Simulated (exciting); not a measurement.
# Mg K-edge absorption of MgF2, all-electron BSE, part 2 of 2

Wanted: the near-edge spectrum and the bound core excitons at the Mg K edge of MgF2.

exciting sodium; X-ray absorption, core-level Bethe-Salpeter equation, exchange and statically screened direct term, Tamm-Dancoff, all-electron LAPW+lo LDA.

So far. Step 3 (A richer basis for the empty states): Against the first ground state the total energy moves by -10 meV an atom and the gap by -0.01 eV.

### Step 4. Screening, kernels and BSE for Mg atom 1

The absorber has 6 F at 1.95 Å (distorted octahedral, site symmetry -3).

input.xml

```
<input>
  <title>MgF2</title>
  <structure speciespath="." autormt="false" epslat="1.0e-5">
    <crystal>
      <basevect>8.9979309408 0.0000000000 0.0000000000</basevect>
      <basevect>0.0000000000 8.9979309408 0.0000000000</basevect>
      <basevect>0.0000000000 0.0000000000 8.9979309408</basevect>
    </crystal>
    <species speciesfile="Mg.xml" rmt="2.068">
      <atom coord="0.0000000000 0.5000000000 0.5000000000"/>
      <atom coord="0.5000000000 0.5000000000 0.0000000000"/>
      <atom coord="0.5000000000 0.0000000000 0.5000000000"/>
      <atom coord="0.0000000000 0.0000000000 0.0000000000"/>
    </species>
    <species speciesfile="F.xml" rmt="1.499">
      <atom coord="0.3451000000 0.1549000000 0.8451000000"/>
      <atom coord="0.1549000000 0.8451000000 0.3451000000"/>
      <atom coord="0.8451000000 0.3451000000 0.1549000000"/>
      <atom coord="0.6549000000 0.6549000000 0.6549000000"/>
      <atom coord="0.6549000000 0.8451000000 0.1549000000"/>
      <atom coord="0.8451000000 0.1549000000 0.6549000000"/>
      <atom coord="0.1549000000 0.6549000000 0.8451000000"/>
      <atom coord="0.3451000000 0.3451000000 0.3451000000"/>
    </species>
  </structure>
  <groundstate do="skip" xctype="LDA_PW" ngridk="3 3 3" rgkmax="6.5" gmaxvr="14" nempty="8" swidth="0.001" maxscl="100" epsengy="1e-5"/>
  <xs xstype="BSE" ngridk="3 3 3" ngridq="3 3 3" vkloff="0.097 0.273 0.493" rgkmax="6.5" nempty="41" gqmax="3" lmaxapwwf="5" lmaxemat="2" broad="0.01654" tevout="true">
    <energywindow intv="45.544 47.161" points="440"/>
    <screening screentype="full" nempty="68"/>
    <BSE xas="true" xasspecies="1" xasatom="1" xasedge="K" bsetype="singlet" nstlxas="1 37"/>
    <qpointset>
      <qpoint>0 0 0</qpoint>
    </qpointset>
    <plan>
      <doonly task="xsgeneigvec"/>
      <doonly task="writepmatxs"/>
      <doonly task="scrgeneigvec"/>
      <doonly task="scrwritepmat"/>
      <doonly task="screen"/>
      <doonly task="scrcoulint"/>
      <doonly task="exccoulint"/>
    </plan>
  </xs>
</input>
```

input.xml for the last start (plan only)

```
  <plan>
    <doonly task="bse"/>
  </plan>
```

On the command line:

```bash
> OMP_NUM_THREADS=1 mpirun -n 2 exciting
> OMP_NUM_THREADS=2 exciting
```

Numbers of over 12 decimals in the logs are rounded to 6 here.

Log:

```text
| EXCITING SODIUM started for task xsgeneigvec ( 301)                          =
One-shot GS runs for BSE calculations
One-shot GS runs for k+qmt/2 grids
Info(xsgeneigvec): Generating eigenvectors for Q-point      1
Info(xsgeneigvec): Generation of eigenvectors finished
| EXCITING SODIUM started for task writepmatxs ( 320)                          =
Info(writepmatxs): Momentum matrix elements finished
| EXCITING SODIUM started for task scrgeneigvec ( 401)                         =
One-shot GS runs for BSE calculations
One-shot GS runs for k+qmt/2 grids
Info(xsgeneigvec): Generating eigenvectors for Q-point      1
Using screening GS parameters.
Info(xsgeneigvec): Generation of eigenvectors finished
| EXCITING SODIUM started for task scrwritepmat ( 420)                         =
Info(writepmatxs): Momentum matrix elements finished
Info(scrwritepmat): Momentum matrix elements for screening finished
| EXCITING SODIUM started for task screen ( 430)                               =
Info(screenlauncher): Calculating screening for unshifted q-grid.
Info(screenlauncher): Number of q points:       4
Info(screenlauncher): lowest (partially)  unoccupied state:     49
Info(screenlauncher): highest (partially) occupied state  :     48
Info(screenlauncher): number of occupied states considered:   48
Info(screenlauncher): number of unoccupied states considered:   69
Info(screenlauncher): Starting loop over q-points
Info(screenlauncher): Screening for unshifted q-grid finished
Info(screenlauncher): Screening finished
| EXCITING SODIUM started for task scrcoulint ( 440)                           =
Info(scrcoulintlauncher): Setting up screened Coulomb interaction matrix W.
Info(scrcoulintlauncher): Using momentum transfer vectors from list :   1 to  1
Info(scrcoulintlauncher): Calculating screened Coulomb interaction matrix W
Info(scrcoulintlauncher): Momentum transfer list index: iqmt=  1
Info(scrcoulintlauncher): Momentum transfer: vqmtl=   0.000   0.000   0.000
Info(scrcoulintlauncher): Calculating RR block of W
Info(scrcoulint): Inspecting occupations...
Info(setranges_modxs): Number of non-reduced k-points:       27
Info(setranges_modxs): Number of states considered:       90
Info(setranges_modxs): Number of (partially) occupied states:        2
Info(setranges_modxs): Highest (partially) occupied states:       48
Info(setranges_modxs): Number of (partially) unoccupied states:       42
Info(setranges_modxs): Lowest (partially) unoccupied states:       49
Info(scrcoulint): Selecting transitions...
Info(select_transitions): Inspecting transitions in the  band interval:
  lowest occupied state:   1
  highest occupied state:   2
  lowest unoccupied state:  49
  highest unoccupied state:  85
  Opening gap with a scissor of:      0.000/H      0.000/eV
Info(select_transitions): Number of participating transitions:    1998
Info(scrcoulint): Size of file SCCLI will be about     0.030844 GB
Info(scrcoulint): Using q-grid
Info(scrcoulint): Number of reduced q-points:      4
Info(scrcoulint): Number of non-reduced q-points:     27
Info(scrcoulint): Calculating W(G1,G2,qr) fourier coefficients
Info(scrcoulint): Calculating W matrix elements
Info(scrcoulintlauncher): Screened coulomb interaction finished for iqmt=   1
| EXCITING SODIUM started for task exccoulint ( 441)                           =
Info(exccoulintlauncher): Setting up exchange interaction matrix V.
Info(exccoulintlauncher): Using momentum transfer vectors from list :   1 to  1
Info(exccoulintlauncher):Calculating exchange interaction matrix V
Info(exccoulintlauncher): Momentum transfer list index: iqmt=  1
Info(exccoulintlauncher): Momentum transfer: vqmtl=   0.000   0.000   0.000
Info(exccoulintlauncher): Calculating RR block of V
Info(exccoulint): Inspecting occupations...
Info(setranges_modxs): Number of non-reduced k-points:       27
Info(setranges_modxs): Number of states considered:       90
Info(setranges_modxs): Number of (partially) occupied states:        2
Info(setranges_modxs): Highest (partially) occupied states:       48
Info(setranges_modxs): Number of (partially) unoccupied states:       42
Info(setranges_modxs): Lowest (partially) unoccupied states:       49
Info(exccoulint): Selecting transitions...
Info(select_transitions): Inspecting transitions in the  band interval:
  lowest occupied state:   1
  highest occupied state:   2
  lowest unoccupied state:  49
  highest unoccupied state:  85
  Opening gap with a scissor of:      0.000/H      0.000/eV
Info(select_transitions): Number of participating transitions:    1998
Info(exccoulint): Size of file EXCLI will be about     0.030844 GB
Info(exccoulint): Generating plane wave matrix elements for momentum transfer iqmt=   1
  Timing (in seconds)	   :     764.375
Info(exccoulint): Generating V matrix elements
Info(exccoulint): Zeroing Coulomb potential at G+qmt index:  1
Info(exccoulintlauncher): Exchange interaction finished for iqmt=   1
| EXCITING SODIUM started for task bse ( 445)                                  =
Info(bselauncher): Init time:    0.568501
Info(bselauncher): Setting up and diagonalizing BSE Hamiltonian.
Info(bselauncher): Using momentum transfer vectors from list :   1 to  1
Info(bselauncher): Distributing qmt-points over   1 processes.
Info(bselauncher): BSE type: singlet
Info(bselauncher): Momentum transfer list index: iqmt=  1
Info(bselauncher): Momentum transfer: vqmtl=   0.000   0.000   0.000
Info(bse): Inspecting occupations...
Info(setranges_modxs): Number of non-reduced k-points:       27
Info(setranges_modxs): Number of states considered:       90
Info(setranges_modxs): Number of (partially) occupied states:        2
Info(setranges_modxs): Highest (partially) occupied states:       48
Info(setranges_modxs): Number of (partially) unoccupied states:       42
Info(setranges_modxs): Lowest (partially) unoccupied states:       49
Info(select_transitions): Inspecting transitions in the  band interval:
  lowest occupied state:   1
  highest occupied state:   2
  lowest unoccupied state:  49
  highest unoccupied state:  85
  Opening gap with a scissor of:      0.000/H      0.000/eV
Info(select_transitions): Number of participating transitions:    1998
Info(bse): Selecting transitions...
Info(bse):bsegap (eV):  1251.770144
Info(bse): Assembling BSE matrix
  RR/RA blocks of global BSE-Hamiltonian:
  Size of the Hamiltonian:    1998
  Number of k-points:      27
  Distributing matrix to   1 processes
  Local matrix shape   1998 x  1998
Info(bse): max local RAM needed for BSE matrices ~     0.059485 GB
Info(setup_bse_block): Setting up RR part of hamiltonian
Info(setup_bse_block): Singlet spin state
Info(bse): Diagonalizing RR Hamiltonian (TDA)
Info(bse): Invoking Lapack routine ZHEEVR
      1998 eigen solutions found in the interval:
         i1=       1 i2=    1998
Info(bse): Writing excition energies and oscillator strengths to text file.
Info(makespectrum_dist): Making spectrum using formula for coupling with time reversed AR basis.
Info(makespectrum_dist): Using formalism for vanishing momentum transfer.
Info(writederived): Writing quantities derived from the macroscopic dielectric function.
Info(bselauncher): Spectrum finished for iqmt=  1
Info(bselauncher): All done for BSE type singlet
```

Wall time 26 min (2 MPI ranks of Arm Neoverse V2, shared host).

Wall time by task: xsgeneigvec 46 s, writepmatxs 12 s, scrgeneigvec 46 s, scrwritepmat 11 s, screen 4.2 min, scrcoulint 7.1 min, exccoulint 13 min, bse 8.1 s.

The Mg K spectrum of Mg atom 1 (energy from the Kohn–Sham onset, core level to the lowest empty state found on the meshes used, 1251.32 eV; the ground-state mesh sets it, and the shifted mesh has its lowest transition 0.45 eV above it; Im ε scaled to the maximum of the singlet run; cut below the end of the band set):

```tsv
E (eV)	Im ε
-4.0	0.03
-3.0	0.04
-2.0	0.08
-1.0	0.23
0.0	0.79
1.0	0.96
2.0	0.88
3.0	0.80
4.0	0.63
5.0	0.66
6.0	0.69
7.0	0.50
8.0	0.57
9.0	0.48
10.0	0.34
11.0	0.24
12.0	0.18
13.0	0.21
14.0	0.17
15.0	0.14
16.0	0.19
17.0	0.18
```

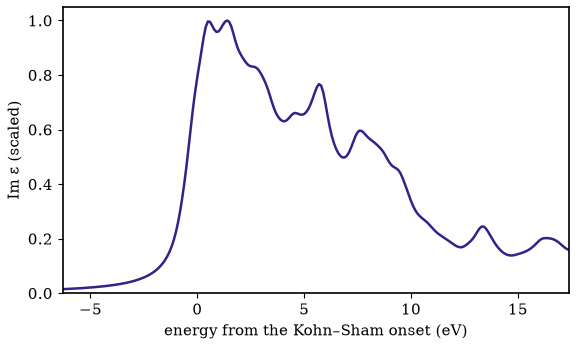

The Mg K edge of Mg atom 1.

Maxima (height): 0.5 eV (1.00), 1.4 eV (1.00), 5.7 eV (0.77), 7.6 eV (0.60), 13.4 eV (0.24) and 16.3 eV (0.20).

The Hamiltonian has 1998 rows. The lowest groups of eigenvalues and the brightest ones, on the scale above (the program counts from the shifted mesh's onset, 0.45 eV higher). Core spinors bring spin-forbidden partners, so dark means forbidden by spin or by symmetry, and the shifted mesh splits states that symmetry would keep together:

```tsv
energy (eV)	states within 10 meV	relative strength
-2.401	2	dark
-0.647	2	0.15
-0.546	2	0.087
-0.230	2	0.71
-0.067	2	0.16
0.015	2	0.56
0.279	2	0.47
0.444	2	1.00
1.230	2	0.70
1.508	2	0.78
2.756	2	0.44
```

### Step 5. Independent particles

input.xml, as its differences from that of step 4:

```diff
@@ -29,3 +29,3 @@
     <screening screentype="full" nempty="68"/>
-    <BSE xas="true" xasspecies="1" xasatom="1" xasedge="K" bsetype="singlet" nstlxas="1 37"/>
+    <BSE xas="true" xasspecies="1" xasatom="1" xasedge="K" bsetype="IP" nstlxas="1 37"/>
     <qpointset>
@@ -34,9 +34,3 @@
     <plan>
-      <doonly task="xsgeneigvec"/>
-      <doonly task="writepmatxs"/>
-      <doonly task="scrgeneigvec"/>
-      <doonly task="scrwritepmat"/>
-      <doonly task="screen"/>
-      <doonly task="scrcoulint"/>
-      <doonly task="exccoulint"/>
+      <doonly task="bse"/>
     </plan>
```

On the command line:

```bash
> OMP_NUM_THREADS=2 exciting
```

Log:

```text
| EXCITING SODIUM started for task bse ( 445)                                  =
Info(bselauncher): Init time:    0.564481
Info(bselauncher): Setting up and diagonalizing BSE Hamiltonian.
Info(bselauncher): Using momentum transfer vectors from list :   1 to  1
Info(bselauncher): Distributing qmt-points over   1 processes.
Info(bselauncher): BSE type: IP
Info(bselauncher): Momentum transfer list index: iqmt=  1
Info(bselauncher): Momentum transfer: vqmtl=   0.000   0.000   0.000
Info(bse): Inspecting occupations...
Info(setranges_modxs): Number of non-reduced k-points:       27
[...]
highest unoccupied state:  85
  Opening gap with a scissor of:      0.000/H      0.000/eV
Info(select_transitions): Number of participating transitions:    1998
Info(bse): Selecting transitions...
Info(bse):bsegap (eV):  1251.770144
Info(bse): IP requested, nothing much to do
Info(bse): Writing excition energies and oscillator strengths to text file.
Info(makespectrum_dist): Making spectrum using formula for coupling with time reversed AR basis.
Info(makespectrum_dist): Using formalism for vanishing momentum transfer.
Info(writederived): Writing quantities derived from the macroscopic dielectric function.
Info(bselauncher): Spectrum finished for iqmt=  1
Info(bselauncher): All done for BSE type IP
```

The job ended after 1.5 s (2 threads).

Maxima (height): 6.7 eV (0.51), 8.3 eV (0.46), 12.6 eV (1.19) and 15.3 eV (0.59). Against the singlet run the r.m.s. difference is 98 %. Moving the earlier curve by +6.9 eV leaves 46 %. The highest maximum lies at 12.6 eV (1.19), against 1.4 eV (1.00).

### Step 6. Exchange alone

input.xml, as its differences from that of step 5:

```diff
@@ -29,3 +29,3 @@
     <screening screentype="full" nempty="68"/>
-    <BSE xas="true" xasspecies="1" xasatom="1" xasedge="K" bsetype="IP" nstlxas="1 37"/>
+    <BSE xas="true" xasspecies="1" xasatom="1" xasedge="K" bsetype="RPA" nstlxas="1 37"/>
     <qpointset>
```

On the command line:

```bash
> OMP_NUM_THREADS=2 exciting
```

Log:

```text
| EXCITING SODIUM started for task bse ( 445)                                  =
Info(bselauncher): Init time:    0.551813
Info(bselauncher): Setting up and diagonalizing BSE Hamiltonian.
Info(bselauncher): Using momentum transfer vectors from list :   1 to  1
Info(bselauncher): Distributing qmt-points over   1 processes.
Info(bselauncher): BSE type: RPA
Info(bselauncher): Momentum transfer list index: iqmt=  1
Info(bselauncher): Momentum transfer: vqmtl=   0.000   0.000   0.000
Info(bse): Inspecting occupations...
Info(setranges_modxs): Number of non-reduced k-points:       27
[...]
Info(setup_bse_block): Setting up RR part of hamiltonian
Info(setup_bse_block): Using RPA approximation
Info(bse): Diagonalizing RR Hamiltonian (TDA)
Info(bse): Invoking Lapack routine ZHEEVR
      1998 eigen solutions found in the interval:
         i1=       1 i2=    1998
Info(bse): Writing excition energies and oscillator strengths to text file.
Info(makespectrum_dist): Making spectrum using formula for coupling with time reversed AR basis.
Info(makespectrum_dist): Using formalism for vanishing momentum transfer.
Info(writederived): Writing quantities derived from the macroscopic dielectric function.
Info(bselauncher): Spectrum finished for iqmt=  1
Info(bselauncher): All done for BSE type RPA
```

Elapsed: 9 s, on 2 threads.

Maxima (height): 6.7 eV (0.50), 8.3 eV (0.46), 12.7 eV (1.19) and 15.3 eV (0.59). The spectrum is that of the independent-particle run within 1 %.

### Step 7. Local-field cutoff

Changed against the first singlet run: cutoff of the screened term (bohr⁻¹) from 3 to 4.

input.xml, as its differences from that of step 6:

```diff
@@ -26,6 +26,6 @@
   <groundstate do="skip" xctype="LDA_PW" ngridk="3 3 3" rgkmax="6.5" gmaxvr="14" nempty="8" swidth="0.001" maxscl="100" epsengy="1e-5"/>
-  <xs xstype="BSE" ngridk="3 3 3" ngridq="3 3 3" vkloff="0.097 0.273 0.493" rgkmax="6.5" nempty="41" gqmax="3" lmaxapwwf="5" lmaxemat="2" broad="0.01654" tevout="true">
+  <xs xstype="BSE" ngridk="3 3 3" ngridq="3 3 3" vkloff="0.097 0.273 0.493" rgkmax="6.5" nempty="41" gqmax="4" lmaxapwwf="5" lmaxemat="2" broad="0.01654" tevout="true">
     <energywindow intv="45.544 47.161" points="440"/>
     <screening screentype="full" nempty="68"/>
-    <BSE xas="true" xasspecies="1" xasatom="1" xasedge="K" bsetype="RPA" nstlxas="1 37"/>
+    <BSE xas="true" xasspecies="1" xasatom="1" xasedge="K" bsetype="singlet" nstlxas="1 37"/>
     <qpointset>
@@ -34,3 +34,5 @@
     <plan>
-      <doonly task="bse"/>
+      <doonly task="xsgeneigvec"/>
+      <doonly task="screen"/>
+      <doonly task="scrcoulint"/>
     </plan>
```

On the command line:

```bash
> OMP_NUM_THREADS=1 mpirun -n 2 exciting
```

Log:

```text
| EXCITING SODIUM started for task xsgeneigvec ( 301)                          =
One-shot GS runs for BSE calculations
One-shot GS runs for k+qmt/2 grids
Info(xsgeneigvec): Generating eigenvectors for Q-point      1
Info(xsgeneigvec): Generation of eigenvectors finished
| EXCITING SODIUM started for task screen ( 430)                               =
Info(screenlauncher): Calculating screening for unshifted q-grid.
Info(screenlauncher): Number of q points:       4
Info(screenlauncher): lowest (partially)  unoccupied state:     49
Info(screenlauncher): highest (partially) occupied state  :     48
Info(screenlauncher): number of occupied states considered:   48
Info(screenlauncher): number of unoccupied states considered:   69
Info(screenlauncher): Starting loop over q-points
Info(screenlauncher): Screening for unshifted q-grid finished
Info(screenlauncher): Screening finished
| EXCITING SODIUM started for task scrcoulint ( 440)                           =
Info(scrcoulintlauncher): Setting up screened Coulomb interaction matrix W.
Info(scrcoulintlauncher): Using momentum transfer vectors from list :   1 to  1
Info(scrcoulintlauncher): Calculating screened Coulomb interaction matrix W
Info(scrcoulintlauncher): Momentum transfer list index: iqmt=  1
Info(scrcoulintlauncher): Momentum transfer: vqmtl=   0.000   0.000   0.000
Info(scrcoulintlauncher): Calculating RR block of W
Info(scrcoulint): Inspecting occupations...
Info(setranges_modxs): Number of non-reduced k-points:       27
Info(setranges_modxs): Number of states considered:       90
Info(setranges_modxs): Number of (partially) occupied states:        2
Info(setranges_modxs): Highest (partially) occupied states:       48
Info(setranges_modxs): Number of (partially) unoccupied states:       42
Info(setranges_modxs): Lowest (partially) unoccupied states:       49
Info(scrcoulint): Selecting transitions...
Info(select_transitions): Inspecting transitions in the  band interval:
  lowest occupied state:   1
  highest occupied state:   2
  lowest unoccupied state:  49
  highest unoccupied state:  85
  Opening gap with a scissor of:      0.000/H      0.000/eV
Info(select_transitions): Number of participating transitions:    1998
Info(scrcoulint): Size of file SCCLI will be about     0.030844 GB
Info(scrcoulint): Using q-grid
Info(scrcoulint): Number of reduced q-points:      4
Info(scrcoulint): Number of non-reduced q-points:     27
```

It took 14 min on 2 MPI ranks.

The run was cut off at its time limit.

### Step 8. From independent particles to the full kernel

```tsv
level	curve passes 0.15 (eV)	highest maximum (eV)	its height
IP	3.9	12.6	1.19
RPA	3.9	12.7	1.19
singlet	-1.3	1.4	1.00
```

```tsv
E (eV)	IP	RPA	singlet
-4.0	0.01	0.01	0.03
-3.0	0.01	0.01	0.04
-2.0	0.01	0.01	0.08
-1.0	0.01	0.01	0.23
0.0	0.02	0.02	0.79
1.0	0.03	0.03	0.96
2.0	0.05	0.05	0.88
3.0	0.09	0.09	0.80
4.0	0.16	0.16	0.63
5.0	0.31	0.31	0.66
6.0	0.45	0.45	0.69
7.0	0.49	0.49	0.50
8.0	0.45	0.45	0.57
9.0	0.43	0.43	0.48
10.0	0.49	0.49	0.34
11.0	0.61	0.60	0.24
12.0	0.95	0.94	0.18
13.0	1.17	1.17	0.21
14.0	0.60	0.60	0.17
15.0	0.57	0.57	0.14
16.0	0.43	0.43	0.19
17.0	0.31	0.31	0.18
```

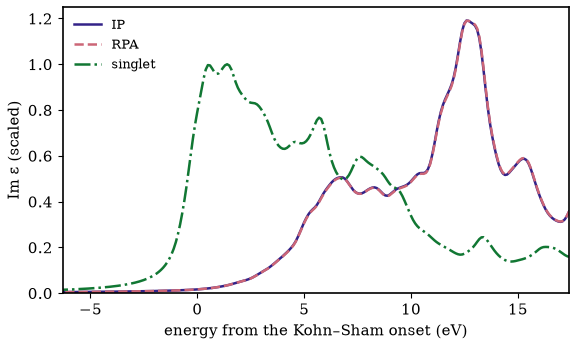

The spectrum at each level.

### Step 9. Summary of results

```json
{
 "absorber and edge": "Mg K, atom 1",
 "surroundings": "6 F at 1.95 Å (distorted octahedral, site symmetry -3)",
 "first bright state": "-0.65 eV from the Kohn–Sham onset, on this mesh",
 "highest maximum": "1.4 eV",
 "cost of the BSE run": "26 min on 2 MPI ranks of Arm Neoverse V2, shared host; the last task ran on as many threads"
}
```

**Reading.** Is a core exciton bound? Yes on this mesh: the first bright state (over 5 % of the brightest) lies at -0.65 eV from the Kohn–Sham onset and at -1.09 eV from the lowest bare transition of its own mesh; weaker or dark states reach down to -2.40 eV. Exchange alone changes the independent-particle spectrum by 0.6 % r.m.s. A mesh of 27 points doesn't converge binding energies, and fine structure above the first lines is partly noise of the mesh. Exchange and the short-range direct term aren't converged in the kernel cutoff. The zero comes from the unshifted 3×3×3 ground-state mesh; it is exact only where the band minimum lies on that mesh. The Kohn–Sham onset, 1251 eV, is no photon energy (tabulated edge of the element: 1303 eV): the scale needs a rigid shift. Bands and screening come from semilocal DFT, whose small gap overscreens. Vibrations and energy-dependent lifetimes are left out. The structure is a published determination, not relaxed.

[Banner, clock and machine lines of the logs are left out without a mark of their own.]

[Logs are printed without paths, hosts, clocks, repeated set-up lines and the standing remarks that a program may print on its own settings, such as how far it seeks lower states.]

[Hosts, paths, dates, database ids (printed as entryN), source tags and the programs' standing remarks are cut or masked in the printed files.]
